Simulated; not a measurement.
# How the atoms sit in Ag₃PO₄

Ag₃PO₄ (space group P4̄3n, No. 218); a = 5.883 Å. The picture shows the structure after relaxing cell and atoms with LDA.

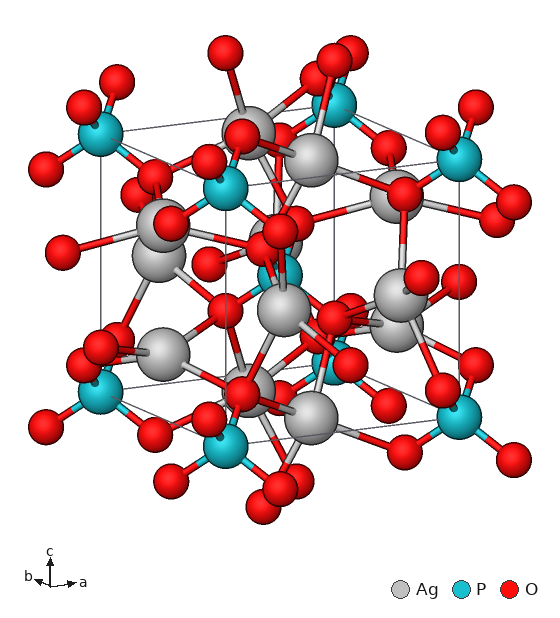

Thin lines mark the conventional cell. Atoms beyond the cell are drawn where they complete the neighbours of those inside.

## Read from the plot

1. How many O atoms surround each Ag, and how far away?
2. How many O atoms surround each P, and how are they arranged?
3. And seen from O: to which atoms is it bound?

## Answers

1. Four O, 2.31 Å away.
2. Four O, at the corners of a regular tetrahedron, 1.55 Å away.
3. To three Ag and one P.

Measured cost: 56 s on 8 threads of Arm Neoverse V1, shared host (cell relaxation, LDA, Ag3PO4, 16 atoms, k-mesh 6×6×6, cutoff 420 eV).
